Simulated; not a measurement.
## Run report: TiH4S3O, molecular dynamics (part 1 of 3)

The run: molecular dynamics of TiH4S3O, SMILES [OH][Ti]([SH])([SH])[SH]. Method and program: RKS PBE-d4/def2-SVP.

The geometry comes from this level: PBE0-D4/def2-TZVP. Figures and captions count atoms from 1; the log counts them from 0 in places.

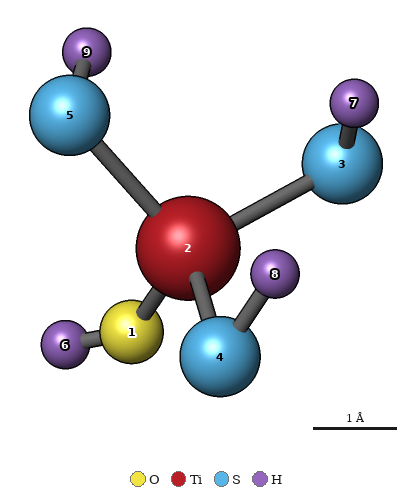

*The structure as given in the input (ball-and-stick view, seen at an oblique angle; atoms are numbered from 1 in the order of the input). Sticks mark near contacts.*

Bond lengths as drawn: H–O 0.96 Å, H–S 1.35 Å, O–Ti 1.76 Å and S–Ti 2.28 to 2.29 Å.

Key numbers

| quantity | value |
| --- | --- |
| outcome | finished |
| mean temperature over the second half | 326 K |
| trajectory | 50 steps, 50 fs |
| ensemble | nvt_langevin |
| temperature in the input | 500 K |
| time step | 1 fs |
| potential energy (last step) | −57701.8803 eV |
| mean-field energy (last step) | −57701.5549 eV |
| dispersion energy (last step) | −0.3254 eV |
| SCF solution under orbital rotations (last step) | stable |
| largest force (length of the vector) (last step) | 1.436 eV/Å |
| dipole moment (last step) | 1.65 D |
| hardware | 4 threads of AMD EPYC, 31 GiB of memory available, shared host |
| wall time | 29 s (CPU time 1.8 min) |
| peak memory | 0.53 GiB |

So short a trajectory is not equilibrated. The logged temperature at the start can lie below the typed one, since it is counted over all degrees of freedom. The temperature stays far from the 500 K of the thermostat over the second half: the run isn't equilibrated.

Input
```yaml
crystal:
  periodic: [false, false, false]
  atoms:
    - {symbol: O, position_ang: [0.834175, 1.861464, -0.314602]}
    - {symbol: Ti, position_ang: [0.062831, 0.287490, -0.195247]}
    - {symbol: S, position_ang: [1.678857, -1.310402, -0.461597]}
    - {symbol: S, position_ang: [-1.613987, 0.202277, -1.734812]}
    - {symbol: S, position_ang: [-1.004088, -0.067896, 1.796415]}
    - {symbol: H, position_ang: [0.970830, 2.682602, 0.159705]}
    - {symbol: H, position_ang: [0.794338, -2.289863, -0.188815]}
    - {symbol: H, position_ang: [-1.800641, -1.112288, -1.503467]}
    - {symbol: H, position_ang: [0.166084, -0.299586, 2.425220]}
basis:
  gaussian: {orbitals: def2-SVP}
hamiltonian: {xc: {name: PBE}, dispersion: d4}
md: {timestep: 1 fs, n_steps: 50, ensemble: nvt_langevin, temperature: 500, initial_velocities: maxwell_boltzmann, friction: 0.01, seed: 428}
```

Run as:
```bash
dft run in.yaml --threads 4 --pin off --events-out ev --progress --plain --max-ram 11315MiB
```

The program's output
```
Functional definition: PBE
  name "PBE"
  cite "Perdew, Burke & Ernzerhof, Phys. Rev. Lett. 77, 3865 (1996) doi:10.1103/PhysRevLett.77.3865"
  parent pbe
  parameter kappa = 0.804
  parameter beta = 0.06672455060314922
  exchange = pbe_x(kappa = kappa, mu = beta*pi^2/3)
  correlation = pbe_c(beta = beta)
1370 factors; their error is unknown
mean field evaluation 1: about -57695.0079 eV, gradient 6.0e1 eV
mean field evaluation 2: about -57609.0724 eV, gradient 1.9e2 eV
mean field evaluation 4: about -57636.9884 eV, gradient 1.9e2 eV
mean field evaluation 8: about -57701.9489 eV, gradient 8.7e-2 eV
mean field -57701.94892316 eV, -2120.5075111405 hartree, gradient 1.8e-5 eV, S^2 0.000000; 0 other end points of the search recorded, 0 dependent functions left out
the calculation of the forces begins
reference -57701.94901439 eV, -2120.5075144930 hartree; 41, 41 occupied and 78, 78 virtual orbitals, 1370 factors
md step     0: t =     0.00 fs  T =   444.4 K  F+E_penalty+E_count = -57702.26412960 eV  E_kin = 0.517040 eV  (47 SCF iters)
these checks for a lower state are left out or cut short: starts, cluster_reference, orbital_swaps, neighbouring_geometries, increment
1370 factors; their error is unknown
mean field evaluation 16: about -57701.9530 eV, gradient 2.6e-5 eV
mean field -57701.95299629 eV, -2120.5076608251 hartree, gradient 1.7e-5 eV, S^2 0.000000; 0 other end points of the search recorded, 0 dependent functions left out
the calculation of the forces begins
reference -57701.95308731 eV, -2120.5076641702 hartree; 41, 41 occupied and 78, 78 virtual orbitals, 1370 factors
md step     1: t =     1.00 fs  T =   439.3 K  F+E_penalty+E_count = -57702.26817908 eV  E_kin = 0.511036 eV  (32 SCF iters, 3 dispersion substeps)
[... from here on the SCF iterations and repeated set-up lines of each step are left out, up to the last step ...]
md step     2: t =     2.00 fs  T =   414.6 K  F+E_penalty+E_count = -57702.25310107 eV  E_kin = 0.482299 eV  (33 SCF iters, 3 dispersion substeps)
md step     3: t =     3.00 fs  T =   388.3 K  F+E_penalty+E_count = -57702.22813141 eV  E_kin = 0.451735 eV  (33 SCF iters, 3 dispersion substeps)
md step     4: t =     4.00 fs  T =   393.0 K  F+E_penalty+E_count = -57702.19729866 eV  E_kin = 0.457186 eV  (33 SCF iters, 3 dispersion substeps)
md step     5: t =     5.00 fs  T =   353.1 K  F+E_penalty+E_count = -57702.16975853 eV  E_kin = 0.410806 eV  (33 SCF iters, 3 dispersion substeps)
md step     6: t =     6.00 fs  T =   354.8 K  F+E_penalty+E_count = -57702.16695376 eV  E_kin = 0.412718 eV  (31 SCF iters, 3 dispersion substeps)
md step     7: t =     7.00 fs  T =   378.9 K  F+E_penalty+E_count = -57702.17857081 eV  E_kin = 0.440786 eV  (31 SCF iters, 3 dispersion substeps)
md step     8: t =     8.00 fs  T =   391.5 K  F+E_penalty+E_count = -57702.17795301 eV  E_kin = 0.455408 eV  (31 SCF iters, 3 dispersion substeps)
md step     9: t =     9.00 fs  T =   413.3 K  F+E_penalty+E_count = -57702.15109687 eV  E_kin = 0.480836 eV  (31 SCF iters, 3 dispersion substeps)
md step    10: t =    10.00 fs  T =   384.3 K  F+E_penalty+E_count = -57702.10510066 eV  E_kin = 0.447014 eV  (31 SCF iters, 3 dispersion substeps)
md step    11: t =    11.00 fs  T =   402.3 K  F+E_penalty+E_count = -57702.05922076 eV  E_kin = 0.467967 eV  (32 SCF iters, 3 dispersion substeps)
md step    12: t =    12.00 fs  T =   405.6 K  F+E_penalty+E_count = -57702.04971861 eV  E_kin = 0.471803 eV  (32 SCF iters, 3 dispersion substeps)
md step    13: t =    13.00 fs  T =   417.0 K  F+E_penalty+E_count = -57702.07453726 eV  E_kin = 0.485123 eV  (32 SCF iters, 3 dispersion substeps)
md step    14: t =    14.00 fs  T =   431.0 K  F+E_penalty+E_count = -57702.08076698 eV  E_kin = 0.501354 eV  (32 SCF iters, 3 dispersion substeps)
md step    15: t =    15.00 fs  T =   384.8 K  F+E_penalty+E_count = -57702.04285108 eV  E_kin = 0.447655 eV  (32 SCF iters, 3 dispersion substeps)
md step    16: t =    16.00 fs  T =   326.6 K  F+E_penalty+E_count = -57701.98322781 eV  E_kin = 0.379986 eV  (33 SCF iters, 3 dispersion substeps)
md step    17: t =    17.00 fs  T =   328.3 K  F+E_penalty+E_count = -57701.94204583 eV  E_kin = 0.381955 eV  (33 SCF iters, 3 dispersion substeps)
md step    18: t =    18.00 fs  T =   293.8 K  F+E_penalty+E_count = -57701.93795769 eV  E_kin = 0.341802 eV  (33 SCF iters, 3 dispersion substeps)
md step    19: t =    19.00 fs  T =   305.6 K  F+E_penalty+E_count = -57701.95212444 eV  E_kin = 0.355467 eV  (33 SCF iters, 3 dispersion substeps)
md step    20: t =    20.00 fs  T =   285.8 K  F+E_penalty+E_count = -57701.96330830 eV  E_kin = 0.332520 eV  (31 SCF iters, 3 dispersion substeps)
md step    21: t =    21.00 fs  T =   266.5 K  F+E_penalty+E_count = -57701.96578034 eV  E_kin = 0.310051 eV  (32 SCF iters, 3 dispersion substeps)
md step    22: t =    22.00 fs  T =   267.5 K  F+E_penalty+E_count = -57701.96002143 eV  E_kin = 0.311162 eV  (31 SCF iters, 3 dispersion substeps)
md step    23: t =    23.00 fs  T =   273.3 K  F+E_penalty+E_count = -57701.93575864 eV  E_kin = 0.317986 eV  (32 SCF iters, 3 dispersion substeps)
md step    24: t =    24.00 fs  T =   256.0 K  F+E_penalty+E_count = -57701.89900781 eV  E_kin = 0.297805 eV  (32 SCF iters, 3 dispersion substeps)
md step    25: t =    25.00 fs  T =   263.4 K  F+E_penalty+E_count = -57701.87579337 eV  E_kin = 0.306415 eV  (32 SCF iters, 3 dispersion substeps)
md step    26: t =    26.00 fs  T =   274.5 K  F+E_penalty+E_count = -57701.88462384 eV  E_kin = 0.319327 eV  (32 SCF iters, 3 dispersion substeps)
md step    27: t =    27.00 fs  T =   299.9 K  F+E_penalty+E_count = -57701.91532334 eV  E_kin = 0.348840 eV  (33 SCF iters, 3 dispersion substeps)
md step    28: t =    28.00 fs  T =   315.4 K  F+E_penalty+E_count = -57701.90834932 eV  E_kin = 0.366889 eV  (24 SCF iters, 3 dispersion substeps)
md step    29: t =    29.00 fs  T =   264.5 K  F+E_penalty+E_count = -57701.86064538 eV  E_kin = 0.307654 eV  (33 SCF iters, 3 dispersion substeps)
md step    30: t =    30.00 fs  T =   226.0 K  F+E_penalty+E_count = -57701.83198690 eV  E_kin = 0.262880 eV  (32 SCF iters, 3 dispersion substeps)
md step    31: t =    31.00 fs  T =   277.7 K  F+E_penalty+E_count = -57701.85234957 eV  E_kin = 0.323050 eV  (32 SCF iters, 3 dispersion substeps)
md step    32: t =    32.00 fs  T =   311.6 K  F+E_penalty+E_count = -57701.88300959 eV  E_kin = 0.362486 eV  (31 SCF iters, 3 dispersion substeps)
md step    33: t =    33.00 fs  T =   318.0 K  F+E_penalty+E_count = -57701.89785758 eV  E_kin = 0.369922 eV  (33 SCF iters, 3 dispersion substeps)
md step    34: t =    34.00 fs  T =   308.5 K  F+E_penalty+E_count = -57701.91223448 eV  E_kin = 0.358914 eV  (33 SCF iters, 3 dispersion substeps)
md step    35: t =    35.00 fs  T =   332.9 K  F+E_penalty+E_count = -57701.93025582 eV  E_kin = 0.387265 eV  (33 SCF iters, 3 dispersion substeps)
md step    36: t =    36.00 fs  T =   326.7 K  F+E_penalty+E_count = -57701.92094751 eV  E_kin = 0.380095 eV  (33 SCF iters, 3 dispersion substeps)
md step    37: t =    37.00 fs  T =   312.0 K  F+E_penalty+E_count = -57701.88378474 eV  E_kin = 0.363011 eV  (31 SCF iters, 3 dispersion substeps)
md step    38: t =    38.00 fs  T =   329.5 K  F+E_penalty+E_count = -57701.87722953 eV  E_kin = 0.383340 eV  (33 SCF iters, 3 dispersion substeps)
md step    39: t =    39.00 fs  T =   364.9 K  F+E_penalty+E_count = -57701.91287604 eV  E_kin = 0.424546 eV  (32 SCF iters, 3 dispersion substeps)
md step    40: t =    40.00 fs  T =   383.9 K  F+E_penalty+E_count = -57701.95463601 eV  E_kin = 0.446565 eV  (33 SCF iters, 3 dispersion substeps)
md step    41: t =    41.00 fs  T =   377.7 K  F+E_penalty+E_count = -57701.94238143 eV  E_kin = 0.439369 eV  (33 SCF iters, 3 dispersion substeps)
md step    42: t =    42.00 fs  T =   298.2 K  F+E_penalty+E_count = -57701.86551659 eV  E_kin = 0.346954 eV  (33 SCF iters, 3 dispersion substeps)
md step    43: t =    43.00 fs  T =   281.6 K  F+E_penalty+E_count = -57701.80452948 eV  E_kin = 0.327609 eV  (33 SCF iters, 3 dispersion substeps)
md step    44: t =    44.00 fs  T =   310.7 K  F+E_penalty+E_count = -57701.82137267 eV  E_kin = 0.361427 eV  (33 SCF iters, 3 dispersion substeps)
md step    45: t =    45.00 fs  T =   367.4 K  F+E_penalty+E_count = -57701.87126712 eV  E_kin = 0.427423 eV  (33 SCF iters, 3 dispersion substeps)
md step    46: t =    46.00 fs  T =   430.8 K  F+E_penalty+E_count = -57701.90609750 eV  E_kin = 0.501215 eV  (33 SCF iters, 3 dispersion substeps)
md step    47: t =    47.00 fs  T =   413.6 K  F+E_penalty+E_count = -57701.90510320 eV  E_kin = 0.481131 eV  (33 SCF iters, 3 dispersion substeps)
md step    48: t =    48.00 fs  T =   360.1 K  F+E_penalty+E_count = -57701.88073080 eV  E_kin = 0.418898 eV  (33 SCF iters, 3 dispersion substeps)
md step    49: t =    49.00 fs  T =   363.6 K  F+E_penalty+E_count = -57701.87571408 eV  E_kin = 0.423024 eV  (32 SCF iters, 3 dispersion substeps)
these checks for a lower state are left out or cut short: starts, cluster_reference, orbital_swaps, neighbouring_geometries, increment
1370 factors; their error is unknown
mean field -57701.55480683 eV, -2120.4930276326 hartree, gradient 2.5e-5 eV, S^2 0.000000; 0 other end points of the search recorded, 0 dependent functions left out
the calculation of the forces begins
reference -57701.55489865 eV, -2120.4930310067 hartree; 41, 41 occupied and 78, 78 virtual orbitals, 1370 factors
1370 factors; their error is unknown
mean field -57701.55480683 eV, -2120.4930276326 hartree, gradient 2.5e-5 eV, S^2 0.000000; 1 other end points of the search recorded, 0 dependent functions left out
the calculation of the forces begins
reference -57701.55489865 eV, -2120.4930310067 hartree; 41, 41 occupied and 78, 78 virtual orbitals, 1370 factors
md step    50: t =    50.00 fs  T =   369.3 K  F+E_penalty+E_count = -57701.88025266 eV  E_kin = 0.429668 eV  (24 SCF iters, 3 dispersion substeps)
```

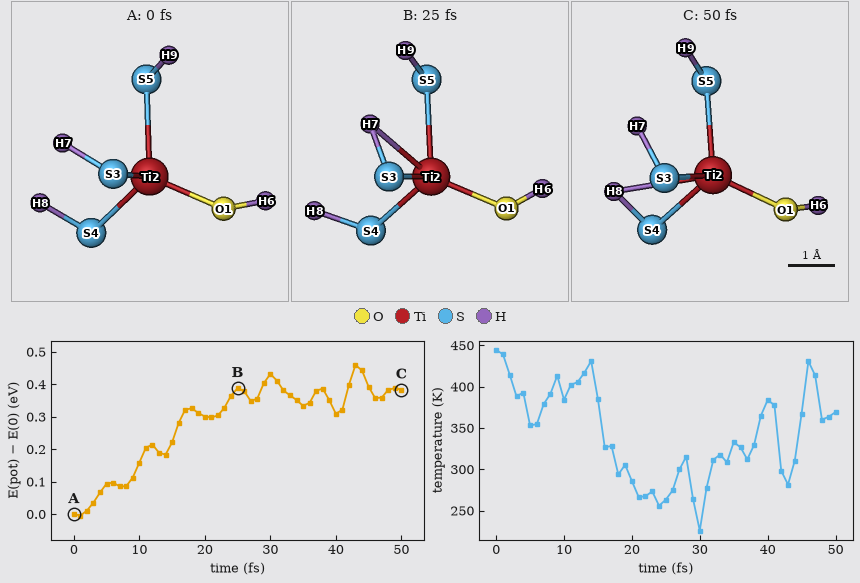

*Frames of the molecular dynamics (ball-and-stick, seen at a tilt) above the curves, on which the letters mark them.*

The trajectory kept here has 51 frames over 50 fs. The temperature starts at 444 K, ranges from 226 to 444 K and averages 326 K over the second half. The potential energy ends 0.384 eV above its first value. After an unweighted best fit of the last frame on the first, the root-mean-square displacement is 0.43 Å, and H9 has moved furthest (0.82 Å).

```
Total energy: -57701.88034447 eV, -2120.5049909201 hartree
Atom 0 at     0.474551     2.054088    -0.233416 Å, force     0.384712    -0.540307    -0.061980 eV/Å
Atom 1 at     0.136649     0.311778    -0.121147 Å, force    -0.310767     0.725738    -0.088313 eV/Å
Atom 2 at     1.663478    -1.310765    -0.626480 Å, force     0.891636     0.317348    -0.410574 eV/Å
Atom 3 at    -1.500250     0.086098    -1.662370 Å, force    -0.240547     1.235102    -0.586738 eV/Å
Atom 4 at    -1.046058    -0.171377     1.764343 Å, force    -0.832350     0.658765     0.103695 eV/Å
Atom 5 at     0.095297     2.871527     0.126858 Å, force    -0.082190     0.109187     0.066969 eV/Å
Atom 6 at     0.957567    -2.070854     0.225112 Å, force    -0.434341    -0.394558     0.384898 eV/Å
Atom 7 at    -1.323468    -1.140821    -1.209700 Å, force    -0.111805    -1.413537     0.229231 eV/Å
Atom 8 at    -0.336300    -1.183896     2.241877 Å, force     0.735652    -0.697736     0.362813 eV/Å
Dipole moment:     0.031994     0.092719     0.328703 e Å
```

Trajectory as extended XYZ (Å, eV, eV/Å), 51 frames, from step=0 to step=50
```
9
Properties=species:S:1:pos:R:3:forces:R:3 step=0 time_fs=0.0 energy=-57702.26413 temperature=444.4
O     0.8342    1.8615   -0.3146   -0.0757  -0.6202  -0.4169
Ti    0.0628    0.2875   -0.1952    0.0525   0.1084  -0.0056
S     1.6789   -1.3104   -0.4616    0.4414   0.2189  -0.1024
S    -1.6140    0.2023   -1.7348   -0.0633   0.4633  -0.1805
S    -1.0041   -0.0679    1.7964   -0.5031   0.0527  -0.1048
H     0.9708    2.6826    0.1597    0.0974   0.6661   0.4095
H     0.7943   -2.2899   -0.1888   -0.3354  -0.3338   0.0990
H    -1.8006   -1.1123   -1.5035   -0.0468  -0.4696   0.0956
H     0.1661   -0.2996    2.4252    0.4328  -0.0859   0.2062
9
Properties=species:S:1:pos:R:3:forces:R:3 step=1 time_fs=1.0 energy=-57702.26818 temperature=439.3
O     0.8288    1.8680   -0.3141   -0.0847  -0.6351  -0.4086
Ti    0.0659    0.2867   -0.1957    0.0262   0.2076   0.0545
S     1.6775   -1.3041   -0.4645    0.0521  -0.3563   0.0448
S    -1.6107    0.1977   -1.7333   -0.1360   0.1782  -0.1560
S    -1.0050   -0.0692    1.7957   -0.5301   0.0625  -0.1242
H     0.9636    2.6878    0.1651    0.0830   0.6124   0.3873
H     0.7765   -2.2994   -0.1607    0.1217   0.1895  -0.0585
H    -1.8198   -1.1268   -1.5096    0.0099  -0.1639   0.0528
H     0.1437   -0.3530    2.4398    0.4579  -0.0949   0.2079
9
Properties=species:S:1:pos:R:3:forces:R:3 step=2 time_fs=2.0 energy=-57702.25310 temperature=414.6
O     0.8248    1.8739   -0.3140   -0.0757  -0.5354  -0.3343
Ti    0.0693    0.2859   -0.1967   -0.0196   0.3052   0.1207
S     1.6764   -1.2975   -0.4676   -0.2224  -0.8140   0.1756
S    -1.6078    0.1931   -1.7326   -0.2058  -0.0802  -0.1350
S    -1.0063   -0.0707    1.7949   -0.4370   0.0434  -0.0872
H     0.9605    2.6930    0.1731    0.0513   0.4460   0.2992
H     0.7627   -2.3071   -0.1330    0.4684   0.5912  -0.2021
H    -1.8394   -1.1410   -1.5185    0.0716   0.1156   0.0190
H     0.1238   -0.4065    2.4548    0.3692  -0.0719   0.1441
9
Properties=species:S:1:pos:R:3:forces:R:3 step=3 time_fs=3.0 energy=-57702.22813 temperature=388.3
O     0.8220    1.8793   -0.3144   -0.0568  -0.3666  -0.2121
Ti    0.0729    0.2849   -0.1978   -0.0684   0.4057   0.1933
S     1.6756   -1.2914   -0.4709   -0.3670  -1.1294   0.2746
S    -1.6054    0.1889   -1.7315   -0.2759  -0.3148  -0.1205
S    -1.0080   -0.0724    1.7946   -0.2166  -0.0257   0.0211
H     0.9587    2.6994    0.1812    0.0068   0.2058   0.1637
H     0.7561   -2.3115   -0.1061    0.6838   0.8507  -0.3156
H    -1.8593   -1.1541   -1.5267    0.1362   0.3707  -0.0072
H     0.1080   -0.4625    2.4695    0.1579   0.0037   0.0026
9
Properties=species:S:1:pos:R:3:forces:R:3 step=4 time_fs=4.0 energy=-57702.19730 temperature=393.0
O     0.8193    1.8843   -0.3150   -0.0239  -0.1300  -0.0508
Ti    0.0765    0.2841   -0.1987   -0.1290   0.4924   0.2661
S     1.6747   -1.2856   -0.4742   -0.4100  -1.3359   0.3440
S    -1.6033    0.1847   -1.7307   -0.3389  -0.4985  -0.1139
S    -1.0096   -0.0743    1.7948    0.0673  -0.1404   0.1716
H     0.9557    2.7073    0.1891   -0.0467  -0.0905  -0.0107
H     0.7561   -2.3122   -0.0801    0.7970   1.0011  -0.4009
H    -1.8798   -1.1650   -1.5357    0.1982   0.5748  -0.0219
H     0.0947   -0.5209    2.4832   -0.1141   0.1270  -0.1835
```
